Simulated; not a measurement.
## GdSi2Rh2: which magnetic order is lowest

Does GdSi2Rh2 prefer parallel or opposed moments?

Method: PBE with U = 6 eV on Gd f; plane-wave spin-polarised DFT, collinear, PAW, self-consistent single point; PAW set soft_1.

## Step 1: The structure

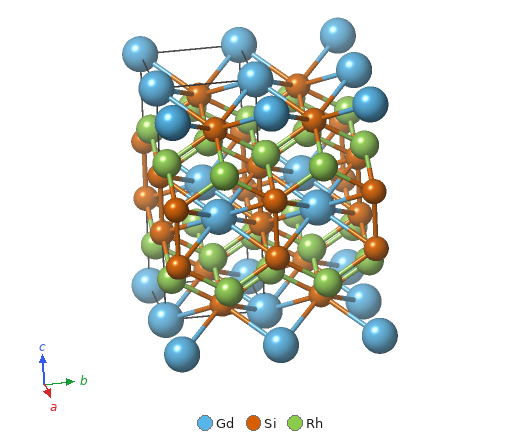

The cell as given, slightly off an axis (gadolinium blue, silicon orange, rhodium green). 2×2×1 cells are drawn. This picture shows the conventional cell, with its axes. Some periodic images of atoms are drawn too.

As a file:

```cif
data_structure
_symmetry_space_group_name_H-M 'I4/mmm'
_symmetry_Int_Tables_number 139
_cell_length_a 4.0542
_cell_length_b 4.0542
_cell_length_c 10.0127
_cell_angle_alpha 90.000
_cell_angle_beta 90.000
_cell_angle_gamma 90.000
_cell_volume 164.58
loop_
_atom_site_label
_atom_site_type_symbol
_atom_site_symmetry_multiplicity
_atom_site_Wyckoff_symbol
_atom_site_fract_x
_atom_site_fract_y
_atom_site_fract_z
_atom_site_occupancy
Gd1 Gd 2 a 0.00000 0.00000 0.00000 1
Si1 Si 4 e 0.50000 0.50000 0.12313 1
Rh1 Rh 4 d 0.00000 0.50000 0.25000 1
```

## Step 2: Start 1: ferro +

The density is converged from the given moments; the state reached depends on that start.

All moments start parallel, the simplest order.

The input, input.yaml:

```yaml
crystal:
  lattice:
    - [-2.02712119, 2.02712119, 5.00636848]
    - [2.02712119, -2.02712119, 5.00636848]
    - [2.02712119, 2.02712119, -5.00636848]
  atoms:
    - { symbol: Gd, position: [0.0, 0.0, 0.0], spin: 7.0 }
    - { symbol: Si, position: [0.62313372, 0.62313372, 0.0] }
    - { symbol: Si, position: [0.37686628, 0.37686628, 0.0] }
    - { symbol: Rh, position: [0.75, 0.25, 0.5] }
    - { symbol: Rh, position: [0.25, 0.75, 0.5] }
magnetization:
  spin_polarized: true
kpoints:
  mp_grid: { grid: [10, 10, 10] }
hamiltonian:
  xc: pbe
  hubbard: { sites: [{ species: Gd, l: f, u_eff: 6.0 }] }
  pseudopotentials: { kind: paw, paw: { folder: soft_1 } }
scf:
  occupations: { method: fermi_dirac, width: 0.05 }
  lower_state_search: "off"
checkpoint:
  write: ground.run
  compress: false
  write_wavefunctions: false
  write_every: 100000
```

Launch:

```sh
$ dft run input.yaml --threads 4 --pin off --max-ram 8192MiB --backend cpu --events-out ev --progress --plain --runs-dir out
```

Numbers of over 12 decimals in the logs are rounded to 6 here.

Output:

```text
basis.fft_grid_basis auto: the FFT boxes are laid along the combinations [[1, 0, 1], [0, 1, 1], [0, 0, 1]] of the cell's own vectors, 4.054, 4.054 and 5.769 Å long. The dense box has 30×30×40 points. Along the cell's own vectors, as sized, it would have 40×40×40, 1.78 times as many. Of the 16 symmetry operations that the crystal satisfies within crystal.symmetry.tolerance (time reversal apart; of a slab, those that k [...]
Gd: projections on atomic orbitals take those of the free atom [Kr 4d10] 4f7 5s2 5p6 5d1 6s2, of charge +0.00 (hamiltonian.pseudopotentials.projection_atoms); the dataset's partial waves leave at most 9.8e-5 of an orbital's norm unspanned inside its sphere
Si: projections on atomic orbitals take those of the free atom [Ne] 3s2 3p2, of charge +0.00 (hamiltonian.pseudopotentials.projection_atoms); the dataset's partial waves leave at most 4.7e-8 of an orbital's norm unspanned inside its sphere
Rh: projections on atomic orbitals take those of the free atom [Ar 3d10] 4s2 4p6 4d8 5s1, of charge +0.00 (hamiltonian.pseudopotentials.projection_atoms); the dataset's partial waves leave at most 8.6e-6 of an orbital's norm unspanned inside its sphere
Engine: dft, aarch64-unknown-linux-gnu
Pseudopotentials: kind: paw
Pseudopotential: Gd, paw, valence charge 18, recommended cutoff 420 eV (normal), soft_1/Gd.paw
Pseudopotential: Si, paw, valence charge 4, recommended cutoff 420 eV (normal), soft_1/Si.paw
Pseudopotential: Rh, paw, valence charge 17, recommended cutoff 420 eV (normal), soft_1/Rh.paw
Functional definition: PBE
  parameter kappa = 0.804
  parameter beta = 0.066725
  exchange = pbe_x(kappa = kappa, mu = beta*pi^2/3)
  correlation = pbe_c(beta = beta)
Crystal: 5 atoms, lattice volume = 82.289 Å³
Basis set: ecut = 420 eV, 1629 PW (Γ), FFT grids on a1+a3, a2+a3, a3
Bands: 41, of which v1, the nominal top of the filled ones, is band 30 counted from 1 (29 counted from 0)
Symmetry: 16 space group operations
Space group: I4/mmm (ITA 139), of the structure as read, at distance tolerance 4.3e-5 Å
Magnetic group: BNS 139.531 (UNI 1191), of the structure as read, at distance tolerance 4.3e-5 Å
k-points: 102 of 1000
Non-local potential: Gd, projectors of the file, l = 0: 3, l = 1: 2, l = 2: 2, l = 3: 3
Non-local potential: Si, projectors of the file, l = 0: 2, l = 1: 2, l = 2: 1
Non-local potential: Rh, projectors of the file, l = 0: 3, l = 1: 2, l = 2: 2, l = 3: 1
PAW form: soft (Blöchl's): semilocal exchange-correlation on the pseudo side does not see the compensation charge
PAW one-centre angular grid: Gd, 590 points (default); XC on 64 Gauss nodes
PAW one-centre angular grid: Si, 110 points (default); XC on 64 Gauss nodes
PAW one-centre angular grid: Rh, 590 points (default); XC on 64 Gauss nodes
Initial density: superposition of atomic densities (chi_scale 0.1, normalization cell, long waves kept (reshape's long-wave potential 0.00 eV rms))
Starting moments: Σ|m| = 7 μB on 1 of 5 sites
Initial wavefunctions: pseudopotential atomic-orbital guess
Functional: x = pbe(κ = 0.804, μ = 0.219515), c = pbe(β = 0.066725)
SCF iter   1: F=—  HF=-23418.074437 eV  |F-HF|=—  |Δ(HF+E_count)|=         —  Δρ=1.97e-1 (↑1.70e-1 ↓1.97e-1)  dr2=3.89e1  dr2_m=2.00e1  M=7.544 μB ∫|m|=7.742 μB  β_m=1.00  ethr=3.10e-3  ⟨swp⟩=6.7  Hψ=33902  notcnv=0  defer=1
preconditioner: auto → Kerker (q_TF=auto, 2.588 Å⁻¹)  [metal: Δε(μ)=0.007 eV  Ē_g=9.541 eV  σ=0.050 eV  W_gap=0.04  n_scr=32 (ndim 8)  ℏωp=26.5 eV  f_vac=0.000  D(μ)=2.86/eV (n_scr^D=22)]
spin=Collinear: Kerker preconditioning applied to the charge; magnetization (m = ρ↑ − ρ↓) channel mixes plain (no charge-response kernel on spin).
SCF iter   2: F=—  HF=-23410.112406 eV  |F-HF|=—  |Δ(HF+E_count)|=    7.96e0  Δρ=3.65e-2 (↑2.72e-2 ↓3.65e-2)  dr2=3.77e0  dr2_m=1.20e-1  M=7.274 μB ∫|m|=7.415 μB  β_m=0.30  ethr=3.10e-3  ⟨swp⟩=3.3  Hψ=19400  notcnv=0  defer=298
SCF iter   3: F=—  HF=-23412.842403 eV  |F-HF|=—  |Δ(HF+E_count)|=    2.73e0  Δρ=1.71e-2 (↑1.17e-2 ↓1.71e-2)  dr2=2.34e-1  dr2_m=6.42e-2  M=7.280 μB ∫|m|=7.374 μB  β_m=0.30  ethr=3.10e-3  ⟨swp⟩=2.2  Hψ=15523  notcnv=0  defer=523
SCF iter   4: F=—  HF=-23414.306403 eV  |F-HF|=—  |Δ(HF+E_count)|=    1.46e0  Δρ=9.33e-3 (↑7.23e-3 ↓9.33e-3)  dr2=5.09e-2  dr2_m=3.80e-2  M=7.275 μB ∫|m|=7.356 μB  β_m=0.30  ethr=3.91e-4  ⟨swp⟩=2.7  Hψ=14960  notcnv=0  defer=537
SCF iter   5: F=—  HF=-23414.948865 eV  |F-HF|=—  |Δ(HF+E_count)|=   6.42e-1  Δρ=6.13e-3 (↑6.13e-3 ↓5.48e-3)  dr2=7.19e-3  dr2_m=2.35e-2  M=7.268 μB ∫|m|=7.344 μB  β_m=0.30  ethr=8.49e-5  ⟨swp⟩=2.5  Hψ=16070  notcnv=0  defer=537
SCF iter   6: F=—  HF=-23415.249533 eV  |F-HF|=—  |Δ(HF+E_count)|=   3.01e-1  Δρ=4.12e-3 (↑4.12e-3 ↓3.31e-3)  dr2=5.27e-4  dr2_m=1.03e-2  M=7.263 μB ∫|m|=7.335 μB  β_m=0.30  ethr=1.20e-5  ⟨swp⟩=2.5  Hψ=16361  notcnv=0  defer=539
Mixer restart at iter 6: flushing history
spin-set hold released at iteration 6 (site moments contracting): the magnetisation degrees of freedom join the quasi-Newton model from the next iteration; the mixer history was flushed
SCF iter   7: F=—  HF=-23415.399592 eV  |F-HF|=—  |Δ(HF+E_count)|=   1.50e-1  Δρ=2.95e-3 (↑2.95e-3 ↓2.10e-3)  dr2=5.43e-4  dr2_m=4.73e-3  M=7.258 μB ∫|m|=7.328 μB  β_m=0.65  ethr=8.78e-7  ⟨swp⟩=2.4  Hψ=14518  notcnv=0  defer=535
SCF iter   8: F=—  HF=-23415.549600 eV  |F-HF|=—  |Δ(HF+E_count)|=   1.50e-1  Δρ=8.98e-4 (↑8.98e-4 ↓3.12e-4)  dr2=6.92e-4  dr2_m=2.22e-4  M=7.246 μB ∫|m|=7.306 μB  β_m=0.59  ethr=8.78e-7  ⟨swp⟩=3.5  Hψ=19137  notcnv=0  defer=533
SCF iter   9: F=—  HF=-23415.549304 eV  |F-HF|=—  |Δ(HF+E_count)|=   2.96e-4  Δρ=2.26e-4 (↑2.03e-4 ↓2.26e-4)  dr2=5.28e-5  dr2_m=2.73e-5  M=7.246 μB ∫|m|=7.306 μB  β_m=0.64  ethr=8.78e-7  ⟨swp⟩=2.4  Hψ=13893  notcnv=0  defer=499
SCF iter  10: F=—  HF=-23415.549328 eV  |F-HF|=—  |Δ(HF+E_count)|=   2.44e-5  Δρ=1.19e-4 (↑1.19e-4 ↓7.49e-5)  dr2=1.36e-5  dr2_m=5.89e-6  M=7.245 μB ∫|m|=7.305 μB  β_m=0.82  ethr=8.81e-8  ⟨swp⟩=2.1  Hψ=12356  notcnv=0  defer=495
SCF iter  11: F=—  HF=-23415.549334 eV  |F-HF|=—  |Δ(HF+E_count)|=   5.51e-6  Δρ=4.95e-5 (↑4.95e-5 ↓4.87e-5)  dr2=9.49e-6  dr2_m=3.34e-7  M=7.245 μB ∫|m|=7.304 μB  β_m=0.68  ethr=2.27e-8  ⟨swp⟩=2.0  Hψ=11973  notcnv=0  defer=495
SCF iter  12: F=—  HF=-23415.549332 eV  |F-HF|=—  |Δ(HF+E_count)|=   1.99e-6  Δρ=1.49e-5 (↑1.12e-5 ↓1.49e-5)  dr2=9.13e-7  dr2_m=3.51e-8  M=7.245 μB ∫|m|=7.304 μB  β_m=0.84  ethr=1.58e-8  ⟨swp⟩=2.1  Hψ=11542  notcnv=0  defer=495
SCF iter  13: F=-23415.549332 eV  HF=-23415.549332 eV  |F-HF|=4.10e-8  |Δ(HF+E_count)|=   6.67e-8  Δρ=3.55e-6 (↑2.74e-6 ↓3.55e-6)  dr2=6.35e-8  dr2_m=4.09e-10  M=7.245 μB ∫|m|=7.303 μB  ethr=1.67e-10  ⟨swp⟩=2.0  Hψ=22776  notcnv=0
SCF 1 converged in 13 iterations: F = -23415.549332 eV  dr2 = 6.35e-8
  greatest PAW one-centre occupation: 1.000 electrons in one spin orbital (limit 2), on the Rh atom at site 4 (counted from 0), in its partial waves of l = 0
SCF converged after 13 iterations
Magnetization: 7.2448 μB (33.6224 up, 26.3776 down)
Absolute magnetization: 7.3052 μB (∫|ρ↑−ρ↓|, with the PAW one-centre terms)
Spin contamination: 0.0245 ħ² per cell (⟨S²⟩ above its minimum at these occupations)
Per-site moments (μB) at R_I (Å): [(7.094619, 1.287271), (-0.00434953, 0.986800), (-0.00434953, 0.986800), (0.00759121, 0.986800), (0.00759121, 0.986800)]
Free energy (F): -23415.549332 eV
Harris-Foulkes:  -23415.549332 eV  (|F-HF|=4.10e-8)
Internal energy: -23415.531691 eV  (E = F + TS)
E sigma→0 (E₀):  -23415.540511 eV
Entropy (-TS):   -0.017641 eV (-3.528 meV/atom)
Fermi energy:    16.090932 eV
--- Per-component energies (eV) ---
  E_band       = -295.798744
  E_kinetic    = 1523.065217
  E_local      = -6404.194294  (includes V_loc(G=0)·N_el)
  E_nonlocal   = 1086.927467
  E_hartree    = 2574.308261
  E_xc         = -738.619813
  E_vxc        = -826.948453  (∫ρ·V_xc dr)
  E_hubbard    = 0.082219  (on-site DFT+U / exact-exchange correction)
  E_vhub       = -20.893299  (the Hubbard potential's part of the band-sum identity)
  E_paw        = -14736.837608  (= ΣΔE_a)
  E_vpaw       = -802.377842  (= ΣTr[D̂ρ^β])
  E_aug_tail   = 0.000473  (compensation charges beyond the density's cutoff)
  E_ewald      = -6720.263611
  E_smearing   = -0.017641  (= −TS)
  E_closure    = -0.000000  (closes the sum)
  Σ components = -23415.549332   (vs F -23415.549332, Δ=0.00e0)
Occupation matrices written to <dir>
```

The job ended after 27 s (4 threads of Arm Neoverse N1, shared host; peak memory 0.85 GiB).

In the SCF lines HF is the Harris–Foulkes energy and dr2 the Hartree energy of the density residual, in eV; the loop may stop once dr2 is under the threshold and the program's other checks hold. Hψ counts applications of the Hamiltonian.

Site moment by atom:

| atom | site moment (μB) |
| --- | --- |
| Gd1 | 7.09 |
| Si2 | 0.00 |
| Si3 | 0.00 |
| Rh4 | 0.01 |
| Rh5 | 0.01 |

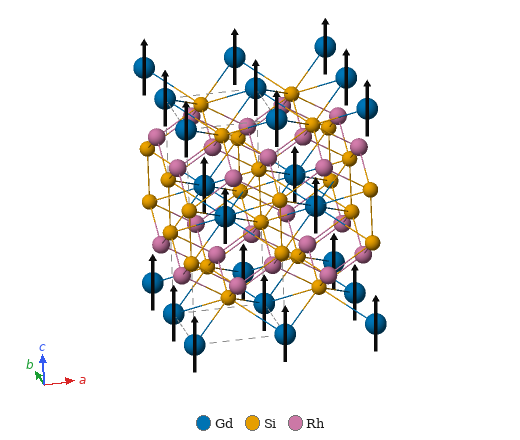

Site moment as arrows, the longest 7.09 μB. Up and down stand for the sign. Arrows give size and sign along the axis of quantisation, drawn up and down the page. 2×2×1 conventional cells are drawn. Some periodic images of atoms are drawn too.

The run ends ferromagnetic, with moments up to 7.09 μB.

## Step 3: Start 2: antiferro q=(0,1/2,0) +−

Wavevectors q are in fractions of the reciprocal vectors of the first cell as typed.

Now an order with opposed moments, at the same cutoff and smearing.

The cell is doubled to 10 atoms to hold this order.

input.yaml, the sections that differ from step 2:

```yaml
crystal:
  lattice:
    - [-2.02712119, 2.02712119, 5.00636848]
    - [4.05424238, -4.05424238, 10.01273696]
    - [2.02712119, 2.02712119, -5.00636848]
  atoms:
    - { symbol: Gd, position: [0.0, 0.0, 0.0], spin: 7.0 }
    - { symbol: Gd, position: [0.0, 0.5, 0.0], spin: -7.0 }
    - { symbol: Si, position: [0.62313372, 0.31156686, 0.0] }
    - { symbol: Si, position: [0.62313372, 0.81156686, 0.0] }
    - { symbol: Si, position: [0.37686628, 0.18843314, 0.0] }
    - { symbol: Si, position: [0.37686628, 0.68843314, 0.0] }
    - { symbol: Rh, position: [0.75, 0.125, 0.5] }
    - { symbol: Rh, position: [0.75, 0.625, 0.5] }
    - { symbol: Rh, position: [0.25, 0.375, 0.5] }
    - { symbol: Rh, position: [0.25, 0.875, 0.5] }
kpoints:
  mp_grid: { grid: [10, 5, 10] }
output:
  write_density: true
  write_potential: true
  elf: true
  volumetric_format: npy
# magnetization, hamiltonian, scf, checkpoint: as in step 2
```

Output:

```text
[...]
Crystal: 10 atoms, lattice volume = 164.578 Å³
Basis set: ecut = 420 eV, 3227 PW (Γ)
Bands: 81, of which v1, the nominal top of the filled ones, is band 60 counted from 1 (59 counted from 0)
Symmetry: 4 space group operations
[...]
k-points: 141 of 500
[...]
Starting moments: Σ|m| = 14 μB on 2 of 10 sites
Starting magnetic order: antiferromagnet; a translation exchanges its spin sublattices: spin-degenerate at every k-point
[...]
SCF iter   1: F=—  HF=-46836.290142 eV  |F-HF|=—  |Δ(HF+E_count)|=         —  Δρ=1.84e-1 (↑1.84e-1 ↓1.84e-1)  dr2=7.93e1  dr2_m=3.99e1  M=0.000 μB ∫|m|=15.695 μB  β_m=1.00  ethr=3.10e-3  ⟨swp⟩=6.5  Hψ=46909  notcnv=0  defer=74
[...]
SCF iter  14: F=-46831.094100 eV  HF=-46831.094100 eV  |F-HF|=5.51e-9  |Δ(HF+E_count)|=   2.43e-8  Δρ=6.73e-7 (↑6.73e-7 ↓6.73e-7)  dr2=8.00e-9  dr2_m=7.21e-11  M=0.000 μB ∫|m|=14.528 μB  ethr=8.33e-11  ⟨swp⟩=12.4  Hψ=49677  notcnv=0
SCF 1 converged in 14 iterations: F = -46831.094100 eV  dr2 = 8.00e-9
[...]
SCF converged after 14 iterations
Magnetization: 0.0000 μB (60.0000 up, 60.0000 down)
Absolute magnetization: 14.5357 μB (∫|ρ↑−ρ↓|, with the PAW one-centre terms)
[...]
Per-site moments (μB) at R_I (Å): [(7.083809, 1.287271), (-7.083809, 1.287271), (0.0014922, 0.986800), (-0.0014922, 0.986800), (-0.0014922, 0.986800), (0.0014922, 0.986800), (-0.00748214, 0.986800), (0.00748214, 0.986800), (0.00748214, 0.986800), (-0.00748214, 0.986800)]
Free energy (F): -46831.094100 eV
[...]
Internal energy: -46831.052750 eV  (E = F + TS)
E sigma→0 (E₀):  -46831.073425 eV
Entropy (-TS):   -0.041350 eV (-4.135 meV/atom)
Fermi energy:    16.073845 eV
[...]
--- Band table (eV; the first three rows and the last of 282) ---
  k-point 0 ↑: bands = [... 56 lower, 14.7860, 15.1830, 15.1947, 15.5362, 15.9485, 16.0674, 18.0191, 18.0271, ... 17 higher]
  k-point 1 ↑: bands = [... 56 lower, 14.6428, 14.8300, 15.2132, 15.4775, 16.0328, 16.4029, 17.1150, 17.3577, ... 17 higher]
  k-point 2 ↑: bands = [... 56 lower, 14.2626, 15.2557, 15.3270, 15.4404, 16.0562, 16.3789, 16.6880, 16.9015, ... 17 higher]
  k-point 140 ↓: bands = [... 56 lower, 14.7499, 16.0221, 16.1777, 16.4301, 16.6540, 17.2676, 17.6021, 18.1013, ... 17 higher]
Occupation matrices written to <dir>
```

The job ended after 92 s (4 threads; peak memory 2.8 GiB).

Site moment by atom:

| atom | site moment (μB) |
| --- | --- |
| Gd1 | 7.08 |
| Gd2 | -7.08 |
| Si3 | 0.00 |
| Si4 | 0.00 |
| Si5 | 0.00 |
| Si6 | 0.00 |
| Rh7 | -0.01 |
| Rh8 | 0.01 |
| Rh9 | 0.01 |
| Rh10 | -0.01 |

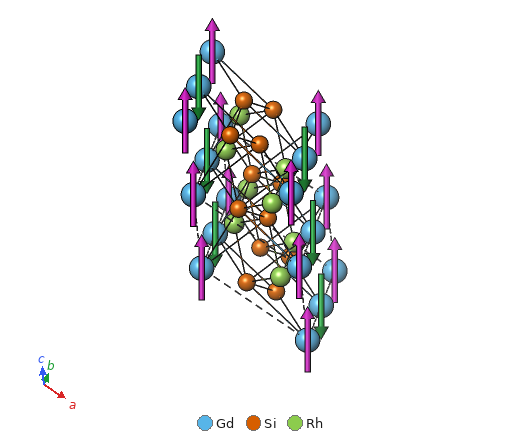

Site moment as arrows, the longest 7.08 μB. Up and down stand for the sign. Arrows give size and sign along the axis of quantisation, drawn up and down the page. The two directions have two colours. Bonds to atoms that aren't drawn are left out. 1×1×2 cells are drawn. Some periodic images of atoms are drawn too.

The run ends antiferromagnetic, with moments up to 7.08 μB, 0.456 meV an atom above the first run in free energy.

(Part 1 of 2 ends here.)

[Logs and program files are shortened in this print: banners, set-up blocks, solver, clock and traceback lines can be left out without a mark of their own.]

[Logs are printed without paths, hosts, clocks, repeated set-up lines and the standing remarks that a program may print on its own settings, such as how far it seeks lower states.]

[Hosts, paths, dates, database ids (printed as entryN), source tags and the programs' standing remarks are cut or masked in the printed files.]

[Where a cell is said to come from a database of computed structures, the database is the Materials Project.]
